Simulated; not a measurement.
# C4H4F2: one molecule under many settings

How do the results and run time of C4H4F2 respond when the settings are drawn wide?

Method: the settings change from run to run; program: unnamed code, Gaussian basis.

**1. The relaxed structure**

The structure was relaxed beforehand with PBE0-D4 in a triple-zeta def2 set.

SMILES `C=C/C(F)=C\F`, 10 atoms, charge 0, spin multiplicity 1.

Atoms are counted from 1 here; the program's logs count them from 0.

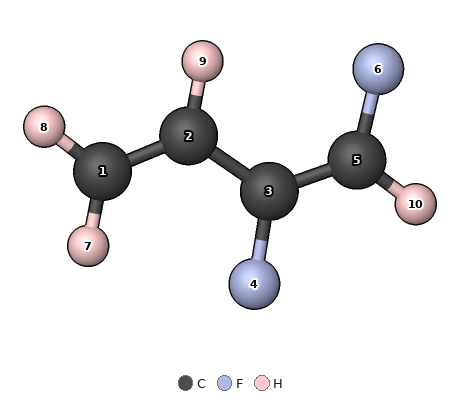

The geometry (carbon dark grey, fluorine light blue, hydrogen pink); atoms are numbered from 1 in the order of the file.

**2. BCCD(T)/6-31G***

Options: a point charge of 1.00 e beside it, high accuracy.

in.yaml

```yaml
crystal:
  periodic: [false, false, false]
  atoms:
    - {symbol: C, position_ang: [-0.480929, -1.678588, 0.612452]}
    - {symbol: C, position_ang: [-0.125554, -0.395895, 0.621199]}
    - {symbol: C, position_ang: [0.135993, 0.370894, -0.570713]}
    - {symbol: F, position_ang: [0.004837, -0.274561, -1.739680]}
    - {symbol: C, position_ang: [0.493759, 1.651768, -0.630216]}
    - {symbol: F, position_ang: [0.647865, 2.371562, 0.482357]}
    - {symbol: H, position_ang: [-0.595119, -2.227325, -0.314318]}
    - {symbol: H, position_ang: [-0.666122, -2.209548, 1.537187]}
    - {symbol: H, position_ang: [-0.012947, 0.147785, 1.552498]}
    - {symbol: H, position_ang: [0.681417, 2.192708, -1.547965]}
basis:
  gaussian: {orbitals: "6-31G*", point_charges: [{charge: 1.00, position_ang: [5.279, 0.315, 0.947]}]}
hamiltonian: {xc: {name: HF}}
correlation: {method: bccd_t}
accuracy: high
```

Launch:

```
> dft run in.yaml --threads 4 --pin off --events-out ev --progress --plain --max-ram 10444MiB
```

Standard output (excerpt; [...] marks lines left out):

```text
Functional definition: HF
  name "HF"
  cite "Fock, Z. Phys. 61, 126 (1930) doi:10.1007/BF01340294"
  parent pbe
[...]
2238 factors; integrals over basis functions are off by at most 8.8e-9 eV
[...]
mean field -9595.15570969 eV, -352.6154685008 hartree, gradient 2.4e-8 eV, S^2 0.000000; 0 other end points of the search recorded, 0 dependent functions left out; unrestricted orbitals would lower it
6 core orbitals not correlated: weight in the atoms' cores, before any rotation towards them, 1.000 or more for the frozen orbitals, at most 0.000 for the correlated occupied ones
reference -9595.15570969 eV, -352.6154685008 hartree; 17, 17 occupied and 75, 75 virtual orbitals, 2238 factors
second order -22.83164848 eV of doubles, -0.00000000 eV of singles
cycle   1  -22.99265599 eV  change   -1.6e-1 eV  update   1.2e-1
[...]
cycle  24  -23.74996785 eV  change   -2.2e-9 eV  update  6.1e-10
perturbative correction -0.86068906 eV, -0.0316297396 hartree
Total energy: -9619.76636659 eV, -353.5198934604 hartree
```

Wall time 13 s (4 threads of Intel Xeon 6975P-C, shared host); peak memory 1.1 GiB.

**3. revPBE0/def2-mTZVPP**

Set apart from the defaults: charge -1, multiplicity 2.

Edit in.yaml of step 2 so:

```diff
@@ -14,5 +14,6 @@
 basis:
-  gaussian: {orbitals: "6-31G*", point_charges: [{charge: 1.00, position_ang: [5.279, 0.315, 0.947]}]}
-hamiltonian: {xc: {name: HF}}
-correlation: {method: bccd_t}
-accuracy: high
+  gaussian: {orbitals: def2-mTZVPP}
+total_charge: -1
+magnetization: {spin_polarized: true, initial_magnetization: 1}
+hamiltonian: {xc: {name: revPBE0}}
+output: {forces: true}
```

Same command.

Standard output (excerpt; [...] marks lines left out):

```text
Functional definition: revPBE0
  name "revPBE0"
  cite "Zhang & Yang, Phys. Rev. Lett. 80, 890 (1998) doi:10.1103/PhysRevLett.80.890"
  cite "Adamo & Barone, J. Chem. Phys. 110, 6158 (1999) doi:10.1063/1.478522"
  cite "Perdew, Burke & Ernzerhof, Phys. Rev. Lett. 77, 3865 (1996) doi:10.1103/PhysRevLett.77.3865"
[...]
1294 factors; their error is unknown
[...]
mean field -9643.49774134 eV, -354.3920053966 hartree, gradient 7.5e-5 eV, S^2 0.760249; 0 other end points of the search recorded, 0 dependent functions left out
[...]
reference -9643.49777243 eV, -354.3920065391 hartree; 24, 23 occupied and 120, 121 virtual orbitals, 1294 factors
Total energy: -9643.49777243 eV, -354.3920065391 hartree
Atom 0 at    -0.480929    -1.678588     0.612452 Å, force    -0.994334    -3.542038     0.291773 eV/Å
Atom 1 at    -0.125554    -0.395895     0.621199 Å, force     1.084841     3.673492    -1.610412 eV/Å
Atom 2 at     0.135993     0.370894    -0.570713 Å, force    -0.757933    -2.236699     3.351995 eV/Å
Atom 3 at     0.004837    -0.274561    -1.739680 Å, force    -0.073167    -0.449234    -1.253825 eV/Å
Atom 4 at     0.493759     1.651768    -0.630216 Å, force     0.564600     1.651257    -2.600892 eV/Å
Atom 5 at     0.647865     2.371562     0.482357 Å, force     0.210796     1.012913     1.714556 eV/Å
Atom 6 at    -0.595119    -2.227325    -0.314318 Å, force    -0.035635    -0.124609     0.026250 eV/Å
Atom 7 at    -0.666122    -2.209548     1.537187 Å, force    -0.047902    -0.166482     0.042119 eV/Å
Atom 8 at    -0.012947     0.147785     1.552498 Å, force     0.026000     0.095245     0.010639 eV/Å
Atom 9 at     0.681417     2.192708    -1.547965 Å, force     0.022735     0.086155     0.027797 eV/Å
Dipole moment:     0.135090     0.453045    -0.230105 e Å
```

Wall time 1.8 s (4 threads of Intel Xeon 6975P-C, shared host).

Largest force 4.155 eV/Å, ⟨S²⟩ 0.760.

**4. B3LYP5/def2-TZVPP**

Edit in.yaml of step 3 so:

```diff
@@ -14,6 +14,4 @@
 basis:
-  gaussian: {orbitals: def2-mTZVPP}
-total_charge: -1
-magnetization: {spin_polarized: true, initial_magnetization: 1}
-hamiltonian: {xc: {name: revPBE0}}
+  gaussian: {orbitals: def2-TZVPP}
+hamiltonian: {xc: {name: B3LYP5}}
 output: {forces: true}
```

The command is unchanged.

Standard output (excerpt; [...] marks lines left out):

```text
Functional definition: B3LYP5
  name "B3LYP5"
  cite "Stephens, Devlin, Chabalowski & Frisch, J. Phys. Chem. 98, 11623 (1994) doi:10.1021/j100096a001"
  cite "Becke, Phys. Rev. A 38, 3098 (1988) doi:10.1103/PhysRevA.38.3098"
  cite "Lee, Yang & Parr, Phys. Rev. B 37, 785 (1988) doi:10.1103/PhysRevB.37.785"
  cite "Vosko, Wilk & Nusair, Can. J. Phys. 58, 1200 (1980) doi:10.1139/p80-159"
[...]
1268 factors; their error is unknown
[...]
mean field -9644.87927300 eV, -354.4427757489 hartree, gradient 2.7e-5 eV, S^2 0.000000; 0 other end points of the search recorded, 0 dependent functions left out
[...]
reference -9644.87950455 eV, -354.4427842581 hartree; 23, 23 occupied and 219, 219 virtual orbitals, 1268 factors
Total energy: -9644.87950455 eV, -354.4427842581 hartree
Atom 0 at    -0.480929    -1.678588     0.612452 Å, force    -0.059451    -0.208993     0.032730 eV/Å
Atom 1 at    -0.125554    -0.395895     0.621199 Å, force     0.014050     0.069767     0.132310 eV/Å
Atom 2 at     0.135993     0.370894    -0.570713 Å, force     0.038762     0.184642     0.303910 eV/Å
Atom 3 at     0.004837    -0.274561    -1.739680 Å, force    -0.043741    -0.219117    -0.415819 eV/Å
Atom 4 at     0.493759     1.651768    -0.630216 Å, force     0.001523    -0.060000    -0.443819 eV/Å
Atom 5 at     0.647865     2.371562     0.482357 Å, force     0.059714     0.269139     0.364373 eV/Å
Atom 6 at    -0.595119    -2.227325    -0.314318 Å, force     0.001187     0.014934     0.072458 eV/Å
Atom 7 at    -0.666122    -2.209548     1.537187 Å, force     0.006368     0.014102    -0.058833 eV/Å
Atom 8 at    -0.012947     0.147785     1.552498 Å, force    -0.009595    -0.041703    -0.048527 eV/Å
Atom 9 at     0.681417     2.192708    -1.547965 Å, force    -0.008816    -0.022771     0.061216 eV/Å
Dipole moment:    -0.013759    -0.042397     0.048758 e Å
```

It took 2.1 s on 4 threads of Intel Xeon 6975P-C, shared host; peak memory 0.61 GiB.

Largest force 0.472 eV/Å, dipole 0.32 D.

**5. PBE/def2-TZVP**

Options: charge +1, multiplicity 2, restricted open-shell orbitals, D3(BJ) dispersion.

Edit in.yaml of step 4 so:

```diff
@@ -14,4 +14,5 @@
 basis:
-  gaussian: {orbitals: def2-TZVPP}
-hamiltonian: {xc: {name: B3LYP5}}
-output: {forces: true}
+  gaussian: {orbitals: def2-TZVP}
+total_charge: 1
+magnetization: {spin_polarized: false, initial_magnetization: 1}
+hamiltonian: {xc: {name: PBE}, dispersion: d3bj}
```

Same command.

Standard output:

```text
Functional definition: PBE
  name "PBE"
  cite "Perdew, Burke & Ernzerhof, Phys. Rev. Lett. 77, 3865 (1996) doi:10.1103/PhysRevLett.77.3865"
  parent pbe
  parameter kappa = 0.804
  parameter beta = 0.06672455060314922
  exchange = pbe_x(kappa = kappa, mu = beta*pi^2/3)
  correlation = pbe_c(beta = beta)
1208 factors; their error is unknown
mean field evaluation 1: about -9618.3005 eV, gradient 7.4e1 eV
mean field evaluation 2: about -9604.6020 eV, gradient 9.5e1 eV
mean field evaluation 4: about -9629.5574 eV, gradient 1.1e1 eV
mean field evaluation 8: about -9629.8889 eV, gradient 1.4e-1 eV
mean field evaluation 16: about -9629.8515 eV, gradient 6.2e-3 eV
mean field evaluation 32: about -9627.6546 eV, gradient 4.5e0 eV
mean field -9629.85146519 eV, -353.8905139980 hartree, gradient 5.9e-5 eV, S^2 0.750000; 2 other end points of the search recorded, 0 dependent functions left out
reference -9629.85150150 eV, -353.8905153323 hartree; 23, 22 occupied and 187, 188 virtual orbitals, 1208 factors
Total energy: -9630.03641481 eV, -353.8973107712 hartree
```

It took 2.2 s on 4 threads of Intel Xeon 6975P-C, shared host.

**6. SPW92/pcseg-2**

This run has high accuracy.

Edit in.yaml of step 5 so:

```diff
@@ -14,5 +14,4 @@
 basis:
-  gaussian: {orbitals: def2-TZVP}
-total_charge: 1
-magnetization: {spin_polarized: false, initial_magnetization: 1}
-hamiltonian: {xc: {name: PBE}, dispersion: d3bj}
+  gaussian: {orbitals: pcseg-2}
+hamiltonian: {xc: {name: SPW92}}
+accuracy: high
```

Launched as before.

Standard output:

```text
Functional definition: SPW92
  name "SPW92"
  cite "Dirac, Proc. Camb. Phil. Soc. 26, 376 (1930) doi:10.1017/S0305004100016108"
  cite "Slater, Phys. Rev. 81, 385 (1951) doi:10.1103/PhysRev.81.385"
  cite "Perdew & Wang, Phys. Rev. B 45, 13244 (1992) doi:10.1103/PhysRevB.45.13244"
  exchange = slater_x
  correlation = pw_c
4330 factors; integrals over basis functions are off by at most 1.8e-8 eV
mean field evaluation 1: about -9563.9456 eV, gradient 7.0e1 eV
mean field evaluation 2: about -9547.0712 eV, gradient 1.0e2 eV
mean field evaluation 4: about -9574.9868 eV, gradient 1.7e1 eV
mean field evaluation 8: about -9575.7739 eV, gradient 2.5e-1 eV
mean field evaluation 16: about -9575.7725 eV, gradient 7.5e-5 eV
mean field -9575.77253299 eV, -351.9031498955 hartree, gradient 6.0e-8 eV, S^2 0.000000; 0 other end points of the search recorded, 0 dependent functions left out
reference -9575.77253708 eV, -351.9031500461 hartree; 23, 23 occupied and 213, 213 virtual orbitals, 4330 factors
Total energy: -9575.77253708 eV, -351.9031500461 hartree
```

Run time: 5.5 s. Hardware: 4 threads of Intel Xeon 6975P-C, shared host; peak memory 1.4 GiB.

**7. BLYP/def2-mTZVP**

Set apart from the defaults: coordinates scaled by 1.05, D3(BJ) dispersion.

in.yaml

```yaml
crystal:
  periodic: [false, false, false]
  atoms:
    - {symbol: C, position_ang: [-0.504975, -1.762517, 0.643074]}
    - {symbol: C, position_ang: [-0.131832, -0.415689, 0.652259]}
    - {symbol: C, position_ang: [0.142793, 0.389438, -0.599249]}
    - {symbol: F, position_ang: [0.005079, -0.288289, -1.826664]}
    - {symbol: C, position_ang: [0.518447, 1.734356, -0.661727]}
    - {symbol: F, position_ang: [0.680258, 2.490140, 0.506475]}
    - {symbol: H, position_ang: [-0.624875, -2.338691, -0.330034]}
    - {symbol: H, position_ang: [-0.699429, -2.320025, 1.614046]}
    - {symbol: H, position_ang: [-0.013594, 0.155175, 1.630123]}
    - {symbol: H, position_ang: [0.715487, 2.302343, -1.625364]}
basis:
  gaussian: {orbitals: def2-mTZVP}
hamiltonian: {xc: {name: BLYP}, dispersion: d3bj}
output: {forces: true}
```

The command is unchanged.

Standard output (excerpt; [...] marks lines left out):

```text
Functional definition: BLYP
  name "BLYP"
  cite "Becke, Phys. Rev. A 38, 3098 (1988) doi:10.1103/PhysRevA.38.3098"
  cite "Lee, Yang & Parr, Phys. Rev. B 37, 785 (1988) doi:10.1103/PhysRevB.37.785"
[...]
1198 factors; their error is unknown
[...]
mean field -9646.43259109 eV, -354.4998591357 hartree, gradient 2.0e-5 eV, S^2 0.000000; 0 other end points of the search recorded, 0 dependent functions left out
[...]
reference -9646.43292703 eV, -354.4998714811 hartree; 23, 23 occupied and 103, 103 virtual orbitals, 1198 factors
Total energy: -9646.80625385 eV, -354.5135909887 hartree
Atom 0 at    -0.504975    -1.762517     0.643074 Å, force     0.310432     1.111823    -0.054606 eV/Å
Atom 1 at    -0.131832    -0.415689     0.652259 Å, force    -0.215740    -0.844334    -0.445959 eV/Å
Atom 2 at     0.142793     0.389438    -0.599249 Å, force     0.207668     0.872268     0.837501 eV/Å
Atom 3 at     0.005079    -0.288289    -1.826664 Å, force     0.143819     0.677827     1.079259 eV/Å
Atom 4 at     0.518447     1.734356    -0.661727 Å, force    -0.304167    -1.160070    -0.431004 eV/Å
Atom 5 at     0.680258     2.490140     0.506475 Å, force    -0.171544    -0.775313    -1.063225 eV/Å
Atom 6 at    -0.624875    -2.338691    -0.330034 Å, force     0.157233     0.750968     1.245203 eV/Å
Atom 7 at    -0.699429    -2.320025     1.614046 Å, force     0.254836     0.737662    -1.224104 eV/Å
Atom 8 at    -0.013594     0.155175     1.630123 Å, force    -0.140740    -0.695071    -1.269582 eV/Å
Atom 9 at     0.715487     2.302343    -1.625364 Å, force    -0.241797    -0.675760     1.326518 eV/Å
Dipole moment:    -0.022007    -0.070116     0.062380 e Å
```

It took 0.75 s on 4 threads of Intel Xeon 6975P-C, shared host.

Largest force 1.508 eV/Å, dipole 0.46 D.

**8. PBE0-DH/def2-TZVPP**

Options: atoms shaken by 0.03 Å, a grid of angular degree 23.

in.yaml

```yaml
crystal:
  periodic: [false, false, false]
  atoms:
    - {symbol: C, position_ang: [-0.485144, -1.693166, 0.596689]}
    - {symbol: C, position_ang: [-0.151058, -0.481519, 0.671350]}
    - {symbol: C, position_ang: [0.116475, 0.429816, -0.553250]}
    - {symbol: F, position_ang: [-0.022358, -0.332826, -1.684333]}
    - {symbol: C, position_ang: [0.471060, 1.668053, -0.614740]}
    - {symbol: F, position_ang: [0.657526, 2.362049, 0.482377]}
    - {symbol: H, position_ang: [-0.512488, -2.192452, -0.295852]}
    - {symbol: H, position_ang: [-0.695426, -2.250329, 1.527249]}
    - {symbol: H, position_ang: [-0.012235, 0.196494, 1.578898]}
    - {symbol: H, position_ang: [0.656920, 2.171251, -1.519896]}
basis:
  gaussian: {orbitals: def2-TZVPP, final_grid: {core_spheres: 8, valence_spheres: 7, degree: 23}}
hamiltonian: {xc: {name: PBE0-DH}}
```

Same command.

Standard output (excerpt; [...] marks lines left out):

```text
Functional definition: PBE0-DH
  name "PBE0-DH"
  cite "Brémond & Adamo, J. Chem. Phys. 135, 024106 (2011) doi:10.1063/1.3604569"
  cite "Perdew, Burke & Ernzerhof, Phys. Rev. Lett. 77, 3865 (1996) doi:10.1103/PhysRevLett.77.3865"
[...]
1505 factors; integrals over basis functions are off by at most 1.1e-3 eV
[...]
mean field -9633.64487110 eV, -354.0299190938 hartree, gradient 4.1e-6 eV, S^2 0.000000; 0 other end points of the search recorded, 0 dependent functions left out
6 core orbitals not correlated: weight in the atoms' cores, before any rotation towards them, 1.000 or more for the frozen orbitals, at most 0.000 for the correlated occupied ones
reference -9633.64488896 eV, -354.0299197503 hartree; 17, 17 occupied and 219, 219 virtual orbitals, 1505 factors
second order -36.93433636 eV of doubles, -0.00000000 eV of singles
Total energy: -9638.26168101 eV, -354.1995837286 hartree
```

Wall time 2.8 s (4 threads of Intel Xeon 6975P-C, shared host); peak memory 0.62 GiB.

**9. B97/cc-pVTZ-DK**

Set apart from the defaults: charge +1, multiplicity 2, a grid of angular degree 11, a point charge of 1.00 e beside it.

in.yaml

```yaml
crystal:
  periodic: [false, false, false]
  atoms:
    - {symbol: C, position_ang: [-0.480929, -1.678588, 0.612452]}
    - {symbol: C, position_ang: [-0.125554, -0.395895, 0.621199]}
    - {symbol: C, position_ang: [0.135993, 0.370894, -0.570713]}
    - {symbol: F, position_ang: [0.004837, -0.274561, -1.739680]}
    - {symbol: C, position_ang: [0.493759, 1.651768, -0.630216]}
    - {symbol: F, position_ang: [0.647865, 2.371562, 0.482357]}
    - {symbol: H, position_ang: [-0.595119, -2.227325, -0.314318]}
    - {symbol: H, position_ang: [-0.666122, -2.209548, 1.537187]}
    - {symbol: H, position_ang: [-0.012947, 0.147785, 1.552498]}
    - {symbol: H, position_ang: [0.681417, 2.192708, -1.547965]}
basis:
  gaussian: {orbitals: cc-pVTZ-DK, final_grid: {core_spheres: 5, valence_spheres: 4, degree: 11}, point_charges: [{charge: 1.00, position_ang: [5.073, 0.037, 0.678]}]}
total_charge: 1
magnetization: {spin_polarized: true, initial_magnetization: 1}
hamiltonian: {xc: {name: B97}}
output: {forces: true}
```

Same command.

Standard output (excerpt; [...] marks lines left out):

```text
Functional definition: B97
  name "B97"
  cite "Becke, J. Chem. Phys. 107, 8554 (1997) doi:10.1063/1.475007"
[...]
      + integral(e_c_pw_opposite_spin*poly(b97_u_opposite, cos0, cos1, cos2))
1192 factors; their error is unknown
[...]
mean field -9640.65522271 eV, -354.2875447637 hartree, gradient 4.1e-5 eV, S^2 0.762473; 0 other end points of the search recorded, 0 dependent functions left out
[...]
reference -9640.65524674 eV, -354.2875456469 hartree; 23, 22 occupied and 213, 214 virtual orbitals, 1192 factors
Total energy: -9640.65524674 eV, -354.2875456469 hartree
Relativity: scalar
Atom 0 at    -0.480929    -1.678588     0.612452 Å, force    -0.575548    -1.982879    -0.194933 eV/Å
Atom 1 at    -0.125554    -0.395895     0.621199 Å, force     0.862050     2.941382    -0.501614 eV/Å
Atom 2 at     0.135993     0.370894    -0.570713 Å, force    -1.514519    -4.979956     0.055379 eV/Å
Atom 3 at     0.004837    -0.274561    -1.739680 Å, force     0.251779     0.939204     0.895158 eV/Å
Atom 4 at     0.493759     1.651768    -0.630216 Å, force     1.011657     4.334298     1.185338 eV/Å
Atom 5 at     0.647865     2.371562     0.482357 Å, force    -0.238095    -1.177468    -1.385316 eV/Å
Atom 6 at    -0.595119    -2.227325    -0.314318 Å, force    -0.064501    -0.125265    -0.121606 eV/Å
Atom 7 at    -0.666122    -2.209548     1.537187 Å, force    -0.046938    -0.035157     0.094044 eV/Å
Atom 8 at    -0.012947     0.147785     1.552498 Å, force    -0.059807     0.074923     0.140320 eV/Å
Atom 9 at     0.681417     2.192708    -1.547965 Å, force    -0.044523     0.042022    -0.238318 eV/Å
Dipole moment:    -0.217441    -0.325588     0.180769 e Å
```

Run time: 2.6 s. Hardware: 4 threads of Intel Xeon 6975P-C, shared host; peak memory 0.67 GiB.

Largest force 5.205 eV/Å, ⟨S²⟩ 0.762.

**10. B3LYP/aug-pcseg-2**

This run has atoms shaken by 0.15 Å, D4 dispersion, high accuracy.

in.yaml

```yaml
crystal:
  periodic: [false, false, false]
  atoms:
    - {symbol: C, position_ang: [-0.371031, -1.531075, 0.680319]}
    - {symbol: C, position_ang: [-0.095557, -0.585651, 0.668255]}
    - {symbol: C, position_ang: [0.185647, 0.273032, -0.221031]}
    - {symbol: F, position_ang: [-0.247404, -0.506736, -1.926014]}
    - {symbol: C, position_ang: [0.770271, 1.315116, -0.561451]}
    - {symbol: F, position_ang: [0.878365, 2.562298, 0.630279]}
    - {symbol: H, position_ang: [-0.783628, -2.235857, -0.416259]}
    - {symbol: H, position_ang: [-0.755528, -2.423760, 1.514860]}
    - {symbol: H, position_ang: [-0.082694, 0.191519, 1.553810]}
    - {symbol: H, position_ang: [0.662465, 2.265174, -1.608357]}
basis:
  gaussian: {orbitals: aug-pcseg-2}
hamiltonian: {xc: {name: B3LYP}, dispersion: d4}
accuracy: high
```

The command is unchanged.

Standard output (excerpt; [...] marks lines left out):

```text
Functional definition: B3LYP
  name "B3LYP"
  cite "Stephens, Devlin, Chabalowski & Frisch, J. Phys. Chem. 98, 11623 (1994) doi:10.1021/j100096a001"
  cite "Becke, Phys. Rev. A 38, 3098 (1988) doi:10.1103/PhysRevA.38.3098"
  cite "Lee, Yang & Parr, Phys. Rev. B 37, 785 (1988) doi:10.1103/PhysRevB.37.785"
  cite "Vosko, Wilk & Nusair, Can. J. Phys. 58, 1200 (1980) doi:10.1139/p80-159"
[...]
5613 factors; integrals over basis functions are off by at most 3.3e-9 eV
[...]
mean field -9635.10221348 eV, -354.0834754387 hartree, gradient 1.1e-8 eV, S^2 0.000000; 0 other end points of the search recorded, 0 dependent functions left out
reference -9635.10226627 eV, -354.0834773785 hartree; 23, 23 occupied and 345, 345 virtual orbitals, 5613 factors
Total energy: -9635.39350711 eV, -354.0941802819 hartree
```

Wall time 25 s (4 threads of Intel Xeon 6975P-C, shared host); peak memory 3.6 GiB.

**11. All runs side by side**

```
              level  charge  multiplicity               geometry  functions  energy (eV)    time
     BCCD(T)/6-31G*       0             1  relaxed, point charge         98    -9619.766    13 s
revPBE0/def2-mTZVPP      -1             2                relaxed        144    -9643.498   1.8 s
  B3LYP5/def2-TZVPP       0             1                relaxed        242    -9644.880   2.1 s
      PBE/def2-TZVP       1             2                relaxed        210    -9630.036   2.2 s
      SPW92/pcseg-2       0             1                relaxed        236    -9575.773   5.5 s
    BLYP/def2-mTZVP       0             1                 scaled        126    -9646.806  0.75 s
 PBE0-DH/def2-TZVPP       0             1                 shaken        242    -9638.262   2.8 s
     B97/cc-pVTZ-DK       1             2  relaxed, point charge        236    -9640.655   2.6 s
  B3LYP/aug-pcseg-2       0             1                 shaken        368    -9635.394    25 s
```

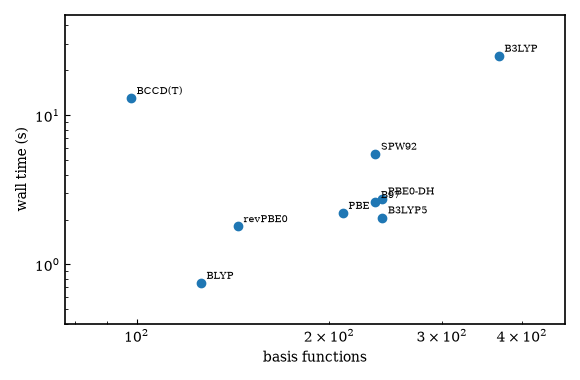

Wall time against the number of basis functions (shared host).

**12. Outcome**

```
                                         quantity                    value
                                             runs                        9
                                         quickest  BLYP/def2-mTZVP, 0.75 s
                                          slowest  B3LYP/aug-pcseg-2, 25 s
spread of total energies, same state and geometry                  69.1 eV
```

**Reading.** B3LYP/aug-pcseg-2 took 33 times as long as BLYP/def2-mTZVP. The jobs differ in tasks and options as well as level. The totals spread over 69 eV; they can't be compared across methods or bases. At the PBE0-D4/def2-TZVP geometry and in the same state, runs without warnings or point charges leave forces up to 0.47 eV/Å (B3LYP5/def2-TZVPP), against 1.5 eV/Å where the atoms were moved.
